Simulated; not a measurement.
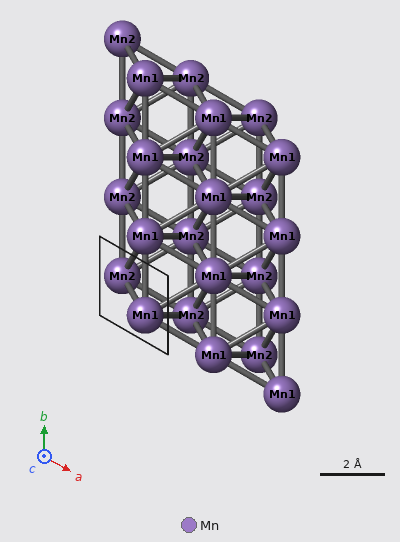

*The input geometry (ball-and-stick view of the cell of the calculation, repeated 3 × 4 × 1, along the c axis; atoms are numbered from 1 in the order of the input).*

Single-point calculation, with input and output: Mn

System: Mn (P6₃/mmc, 2 atoms in the cell).
Method: DFT, LDA, PAW with the program's default frozen-core files, scalar-relativistic.

The structure derives from a Materials Project entry. It belongs to a series of runs on one base structure; here: spiral at 0.5 of the way from GAMMA to K, PAW files. Figures and captions count atoms from 1; the log counts them from 0 in places.

Output:
```
settings of this run that can trade accuracy for cost: output.eigenvalues: false. Do not mix this run's numbers with those of runs without the same settings; the input reference describes each key
Engine: dft, x86_64-unknown-linux-gnu
Pseudopotentials: kind: paw
Pseudopotential: Mn, paw, valence charge 15, recommended cutoff 420 eV (normal), Mn.paw
Functional definition: SPW92
  exchange = slater_x
  correlation = pw_c
Crystal: 2 atoms, lattice volume = 21.508 Å³
Basis set: ecut = 420 eV, 391 PW (Γ)
Bands: 38, of which v1, the nominal top of the filled ones, is band 30 counted from 1 (29 counted from 0)
Symmetry: 4 space group operations
k-points: 360 of 2268
Spin spiral: q = (0.1666666667, 0.1666666667, 0) of the reciprocal vectors; moments are told in the frame that turns with it, a site's in that at the site
Non-local potential: Mn, projectors of the file, l = 0: 3, l = 1: 2, l = 2: 3, l = 3: 1
PAW form: soft (Blöchl's): semilocal exchange-correlation on the pseudo side does not see the compensation charge
PAW frozen core: Mn, regenerated for the run's functional, and the local potential with it (the file was generated under x = pbe(κ = 0.804, μ = 0.2195149727645171), c = pbe(β = 0.06672455060314922))
PAW one-centre angular grid: Mn, 590 points (default); XC on 64 Gauss nodes
Initial density: superposition of atomic densities (chi_scale 0.1, normalization cell)
Starting moments: Σ|m| = 8 μB on 2 of 2 sites
Initial wavefunctions: pseudopotential atomic-orbital guess
Functional: x = slater, c = lda
SCF iter   1: F=—  HF=-7680.845770 eV  |F-HF|=—  |Δ(HF+E_count)|=         —  Δρ=3.23e-1  dr2=1.19e0  dr2_m=5.36e0  ethr=3.10e-3  |M|=4.58e0 ∫|m|=4.86e0 μB  |m|>n=0.0e0 m-floor=0.0e0 τ_xc=5.2e-17  β_m=0.30  ⟨swp⟩=4.8  Hψ=59235  notcnv=0  defer=3
preconditioner: auto → none  [metal: Δε(μ)=0.002 eV  Ē_g=4.792 eV  σ=0.050 eV  W_gap=0.01  n_scr=2 (ndim 8)  ℏωp=30.0 eV  f_vac=0.000  D(μ)=2.70/eV (n_scr^D=36)]
SCF iter   2: F=—  HF=-7681.079855 eV  |F-HF|=—  |Δ(HF+E_count)|=   2.34e-1  Δρ=2.28e-1  dr2=1.64e-2  dr2_m=2.66e0  ethr=3.10e-3  |M|=4.51e0 ∫|m|=4.79e0 μB  |m|>n=0.0e0 m-floor=0.0e0 τ_xc=3.9e-17  β_m=0.30  ⟨swp⟩=3.9  Hψ=31117  notcnv=0  defer=276
SCF iter   3: F=—  HF=-7681.384397 eV  |F-HF|=—  |Δ(HF+E_count)|=   3.05e-1  Δρ=2.05e-1  dr2=1.83e-2  dr2_m=2.15e0  ethr=5.47e-5  |M|=4.12e0 ∫|m|=4.40e0 μB  |m|>n=0.0e0 m-floor=0.0e0 τ_xc=2.8e-17  β_m=0.30  ⟨swp⟩=3.2  Hψ=29059  notcnv=0  defer=276
SCF iter   4: F=—  HF=-7681.608006 eV  |F-HF|=—  |Δ(HF+E_count)|=   2.24e-1  Δρ=1.73e-1  dr2=1.14e-2  dr2_m=1.53e0  ethr=5.47e-5  |M|=3.85e0 ∫|m|=4.12e0 μB  |m|>n=0.0e0 m-floor=0.0e0 τ_xc=2.4e-17  β_m=0.30  ⟨swp⟩=3.4  Hψ=30821  notcnv=0  defer=271
SCF iter   5: F=—  HF=-7681.775183 eV  |F-HF|=—  |Δ(HF+E_count)|=   1.67e-1  Δρ=1.64e-1  dr2=5.73e-3  dr2_m=1.37e0  ethr=3.82e-5  |M|=3.50e0 ∫|m|=3.76e0 μB  |m|>n=0.0e0 m-floor=0.0e0 τ_xc=2.0e-17  β_m=0.30  ⟨swp⟩=2.8  Hψ=28636  notcnv=0  defer=233
SCF iter   6: F=—  HF=-7681.910990 eV  |F-HF|=—  |Δ(HF+E_count)|=   1.36e-1  Δρ=1.49e-1  dr2=5.44e-3  dr2_m=1.13e0  ethr=1.91e-5  |M|=3.22e0 ∫|m|=3.47e0 μB  |m|>n=0.0e0 m-floor=0.0e0 τ_xc=1.6e-17  β_m=0.30  ⟨swp⟩=3.1  Hψ=28471  notcnv=0  defer=228
SCF iter   7: F=—  HF=-7682.025546 eV  |F-HF|=—  |Δ(HF+E_count)|=   1.15e-1  Δρ=1.27e-1  dr2=2.18e-2  dr2_m=8.17e-1  ethr=1.81e-5  |M|=3.02e0 ∫|m|=3.26e0 μB  |m|>n=0.0e0 m-floor=0.0e0 τ_xc=1.3e-17  β_m=0.30  ⟨swp⟩=3.2  Hψ=34652  notcnv=0  defer=223
SCF iter   8: F=—  HF=-7682.106004 eV  |F-HF|=—  |Δ(HF+E_count)|=   8.05e-2  Δρ=1.25e-1  dr2=7.98e-3  dr2_m=7.99e-1  ethr=1.81e-5  |M|=2.73e0 ∫|m|=2.96e0 μB  |m|>n=0.0e0 m-floor=0.0e0 τ_xc=1.1e-17  β_m=0.30  ⟨swp⟩=3.2  Hψ=35330  notcnv=0  defer=194
SCF iter   9: F=—  HF=-7682.182208 eV  |F-HF|=—  |Δ(HF+E_count)|=   7.62e-2  Δρ=1.15e-1  dr2=1.08e-2  dr2_m=6.70e-1  ethr=1.81e-5  |M|=2.51e0 ∫|m|=2.73e0 μB  |m|>n=0.0e0 m-floor=0.0e0 τ_xc=9.5e-18  β_m=0.30  ⟨swp⟩=2.7  Hψ=22127  notcnv=0  defer=190
SCF iter  10: F=—  HF=-7682.247238 eV  |F-HF|=—  |Δ(HF+E_count)|=   6.50e-2  Δρ=1.06e-1  dr2=1.87e-2  dr2_m=5.69e-1  ethr=1.81e-5  |M|=2.30e0 ∫|m|=2.51e0 μB  |m|>n=0.0e0 m-floor=0.0e0 τ_xc=7.9e-18  β_m=0.30  ⟨swp⟩=2.4  Hψ=21672  notcnv=0  defer=191
SCF iter  11: F=—  HF=-7682.298266 eV  |F-HF|=—  |Δ(HF+E_count)|=   5.10e-2  Δρ=9.60e-2  dr2=1.21e-2  dr2_m=4.68e-1  ethr=1.81e-5  |M|=2.13e0 ∫|m|=2.32e0 μB  |m|>n=0.0e0 m-floor=0.0e0 τ_xc=7.0e-18  β_m=0.30  ⟨swp⟩=3.2  Hψ=25637  notcnv=0  defer=191
Mixer restart at iter 11: flushing history
spin-set hold released at iteration 11 (site moments contracting): the magnetisation degrees of freedom join the quasi-Newton model from the next iteration; the mixer history was flushed
SCF iter  12: F=—  HF=-7682.339108 eV  |F-HF|=—  |Δ(HF+E_count)|=   4.08e-2  Δρ=8.56e-2  dr2=3.59e-4  dr2_m=3.73e-1  ethr=1.81e-5  |M|=1.98e0 ∫|m|=2.16e0 μB  |m|>n=0.0e0 m-floor=0.0e0 τ_xc=5.9e-18  β_m=0.34  ⟨swp⟩=3.2  Hψ=30397  notcnv=0  defer=197
SCF iter  13: F=—  HF=-7682.497951 eV  |F-HF|=—  |Δ(HF+E_count)|=   1.59e-1  Δρ=6.72e-2  dr2=1.49e-1  dr2_m=2.30e-1  ethr=1.20e-6  |M|=1.36e0 ∫|m|=1.50e0 μB  |m|>n=0.0e0 m-floor=0.0e0 τ_xc=3.0e-18  β_m=0.28  ⟨swp⟩=4.0  Hψ=45211  notcnv=0  defer=200
SCF iter  14: F=—  HF=-7682.556796 eV  |F-HF|=—  |Δ(HF+E_count)|=   5.88e-2  Δρ=2.73e-2  dr2=5.66e-3  dr2_m=3.87e-2  ethr=1.20e-6  |M|=6.54e-1 ∫|m|=7.33e-1 μB  |m|>n=0.0e0 m-floor=0.0e0 τ_xc=6.9e-19  β_m=0.73  ⟨swp⟩=4.5  Hψ=49169  notcnv=0  defer=229
SCF iter  15: F=—  HF=-7682.584698 eV  |F-HF|=—  |Δ(HF+E_count)|=   2.79e-2  Δρ=4.87e-3  dr2=3.22e-3  dr2_m=1.54e-3  ethr=1.20e-6  |M|=2.00e-2 ∫|m|=3.94e-2 μB  |m|>n=0.0e0 m-floor=0.0e0 τ_xc=3.1e-20  β_m=0.86  ⟨swp⟩=4.3  Hψ=43232  notcnv=0  defer=225
SCF iter  16: F=—  HF=-7682.585982 eV  |F-HF|=—  |Δ(HF+E_count)|=   1.28e-3  Δρ=3.83e-3  dr2=1.91e-3  dr2_m=5.62e-5  ethr=1.20e-6  |M|=1.30e-2 ∫|m|=1.36e-2 μB  |m|>n=0.0e0 m-floor=0.0e0 τ_xc=7.7e-22  β_m=0.80  ⟨swp⟩=3.1  Hψ=35285  notcnv=0  defer=225
SCF iter  17: F=—  HF=-7682.585580 eV  |F-HF|=—  |Δ(HF+E_count)|=   4.02e-4  Δρ=1.33e-3  dr2=2.36e-4  dr2_m=2.13e-5  ethr=1.20e-6  |M|=1.12e-2 ∫|m|=1.20e-2 μB  |m|>n=0.0e0 m-floor=0.0e0 τ_xc=1.9e-22  β_m=0.74  ⟨swp⟩=2.1  Hψ=25382  notcnv=0  defer=225
SCF iter  18: F=—  HF=-7682.585530 eV  |F-HF|=—  |Δ(HF+E_count)|=   5.01e-5  Δρ=2.88e-4  dr2=7.91e-6  dr2_m=4.62e-6  ethr=7.88e-7  |M|=5.80e-3 ∫|m|=6.31e-3 μB  |m|>n=0.0e0 m-floor=0.0e0 τ_xc=5.3e-23  β_m=0.87  ⟨swp⟩=2.0  Hψ=18400  notcnv=0  defer=225
SCF iter  19: F=—  HF=-7682.585528 eV  |F-HF|=—  |Δ(HF+E_count)|=   1.25e-6  Δρ=3.67e-5  dr2=2.36e-8  dr2_m=7.78e-8  ethr=3.33e-10  |M|=6.82e-4 ∫|m|=7.70e-4 μB  |m|>n=0.0e0 m-floor=0.0e0 τ_xc=1.1e-24  β_m=0.94  ⟨swp⟩=3.0  Hψ=58844  notcnv=0
iter 20 did not close the SCF: its close was put off for a magnetic moment that had not settled (scf_convergence_deferred on its scf_iter line)
SCF iter  20: F=-7682.585528 eV  HF=-7682.585529 eV  |F-HF|=1.71e-8  |Δ(HF+E_count)|=   4.11e-8  Δρ=1.37e-5  dr2=1.79e-8  dr2_m=9.88e-9  ethr=7.87e-11  |M|=2.88e-4 ∫|m|=3.24e-4 μB  |m|>n=0.0e0 m-floor=0.0e0 τ_xc=7.2e-26  β_m=0.84  ⟨swp⟩=1.4  Hψ=50955  notcnv=0
iter 21 did not close the SCF: its close was put off for a magnetic moment that had not settled (scf_convergence_deferred on its scf_iter line)
SCF iter  21: F=-7682.585529 eV  HF=-7682.585529 eV  |F-HF|=7.49e-10  |Δ(HF+E_count)|=  5.40e-10  Δρ=2.60e-6  dr2=5.38e-10  dr2_m=7.88e-11  ethr=5.98e-11  |M|=6.28e-7 ∫|m|=5.28e-6 μB  |m|>n=0.0e0 m-floor=0.0e0 τ_xc=6.0e-29  β_m=0.83  ⟨swp⟩=2.0  Hψ=45792  notcnv=0
SCF iter  22: F=-7682.585529 eV  HF=-7682.585529 eV  |F-HF|=5.91e-11  |Δ(HF+E_count)|=  2.00e-10  Δρ=8.51e-7  dr2=8.55e-11  dr2_m=1.45e-11  ethr=1.79e-12  |M|=5.83e-6 ∫|m|=6.71e-6 μB  |m|>n=0.0e0 m-floor=0.0e0 τ_xc=4.0e-29  ⟨swp⟩=2.0  Hψ=47435  notcnv=0
WARN: the starting moments were not kept: the SCF closed with an absolute magnetisation of 6.7e-6 μB, where they sum to 8 μB in size (2 sites). That is at most 0.1 of that sum. Measured as dr2_m measures the in/out step, that magnetisation stands 2.9e-11 eV from none, at or under the dr2_threshold of 1.0e-7 eV: it is no larger than a step whose dr2_m would equal this threshold. The system may hold no moment; this SCF shows only that its start led to no more than that. To try another start: raise the starting moments (crystal.atoms[].spin, magnetization.per_species, magnetization.initial_magnetization, or on a non-collinear deck that types none of these the spinor_matrix: blocks that start its atoms; where the total moment is fixed, keep their sum and leave initial_magnetization as it is; typed ones take the place of any that the run laid by itself, positive ones on a crystal's lanthanoids without a Hubbard term where scf.initial_density.shell_occupations: [] is typed) or, if the notice of its spin-set hold's release reads "site moments contracting" or "site moments show no strong build", lengthen the hold (scf.mixing.spin_hold: { on: { confirm: 4 } }). Each may lead to a state that holds a moment. A second SCF, from the converged charge density, with the starting moments and any scf.initial_density.shell_occupations laid on it anew, would have followed, and was not run: the deck does not ask for one (magnetization.retry_lost_moments is false, the default). To let it run, set magnetization.retry_lost_moments: true and run the deck again, where that key's refused combinations let it; where memory then withholds it, that run's warning says so.
SCF 1 converged in 22 iterations: F = -7682.585529 eV  dr2 = 8.55e-11
  greatest PAW one-centre occupation: 1.000 electrons in one spin orbital (limit 2), on the Mn atom at site 1 (counted from 0), in its partial waves of l = 0
```

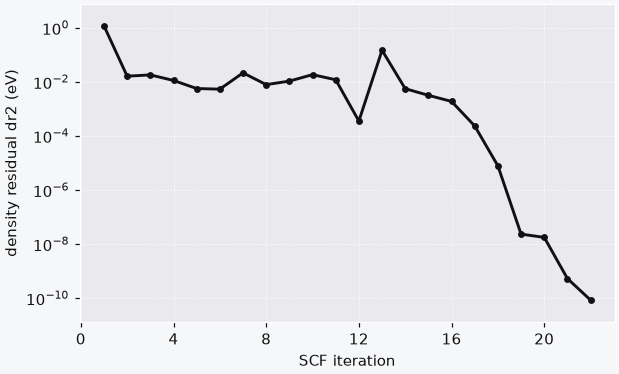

*Convergence of the self-consistent field: density residual dr2 against the SCF iteration.*

The residual falls unevenly and jumps up by a factor of two or more 2 times on the way down.

```
SCF converged after 22 iterations
Magnetization: |M| = 0.0000 μB,  M = (+0.0000, -0.0000, +0.0000) μB
Absolute magnetization: 0.0000 μB (∫|m|, with the PAW one-centre terms)
  site 0: m = (+0.0000, -0.0000, +0.0000) μB, |m| = 0.0000 μB  (R = 1.02 Å)
  site 1: m = (+0.0000, -0.0000, +0.0000) μB, |m| = 0.0000 μB  (R = 1.02 Å)
Free energy (F): -7682.585529 eV
Harris-Foulkes:  -7682.585529 eV  (|F-HF|=5.91e-11)
Internal energy: -7682.564452 eV  (E = F + TS)
E sigma→0 (E₀):  -7682.574990 eV
Entropy (-TS):   -0.021076 eV (-10.538 meV/atom)
Fermi energy:    19.774884 eV
--- Per-component energies (eV) ---
  E_band       = -319.653542
  E_kinetic    = 617.919941
  E_local      = -3134.449955  (includes V_loc(G=0)·N_el)
  E_nonlocal   = 481.387061
  E_hartree    = 1299.090792
  E_xc         = -230.636774
  E_vxc        = -296.888518  (∫ρ·V_xc dr)
  E_paw        = -2477.346957  (= ΣΔE_a)
  E_vpaw       = -585.803034  (= ΣTr[D̂ρ^β])
  E_aug_tail   = -0.000018  (compensation charges beyond the density's cutoff)
  E_ewald      = -4239.296449
  E_core_change = 0.767906  (= ΣΔE_core)
  E_smearing   = -0.021076  (= −TS)
  E_closure    = -0.000000  (closes the sum)
  Σ components = -7682.585529   (vs F -7682.585529, Δ=0.00e0)
settings of this run that can trade accuracy for cost: output.eigenvalues: false. Do not mix this run's numbers with those of runs without the same settings; the input reference describes each key
```

This output came from the following input.

Input file:
```yaml
crystal:
  lattice:
    - [2.4836457705, 0.0, 0.0]
    - [-1.2418228852, 2.1509003313, 0.0]
    - [0.0, 0.0, 4.026195]
  atoms:
    - { symbol: Mn, position: [0.6666666667, 0.3333333333, 0.75], spin: 4.0, spin_axis: [1.0, 0.0, 0.0] }
    - { symbol: Mn, position: [0.3333333333, 0.6666666667, 0.25], spin: 4.0, spin_axis: [1.0, 0.0, 0.0] }
magnetization:
  noncollinear: true
  spin_spiral: { q: [0.1666666667, 0.1666666667, 0.0] }
kpoints:
  mp_grid: { grid: [18, 18, 7], shift: [0.5, 0.5, 0.0] }
scf:
  occupations: { method: fermi_dirac, width: 0.05 }
  lower_state_search: "off"
hamiltonian:
  xc: lda
  pseudopotentials: { kind: paw }
output:
  eigenvalues: false
```

Command:
```bash
dft run input.yaml --threads 2 --pin off --max-ram 5120MiB --backend cpu --events-out ev --progress --plain --runs-dir out
```

Results in brief:

- outcome: converged
- space group (tolerance 0.01 Å): P6₃/mmc (194)
- electrons treated: 30
- free energy: −7682.5855 eV
- Fermi energy: 19.775 eV
- net moment of the cell: 0.00 μB
- integrated absolute moment: 0.00 μB
- hardware: 2 threads of Intel Xeon (Sapphire Rapids), 64 GiB of memory available, shared host
- wall time: 71 s (CPU time 2.3 min)
- peak memory: 0.81 GiB

Notes:

Warnings of the run: some starting moments were not kept.
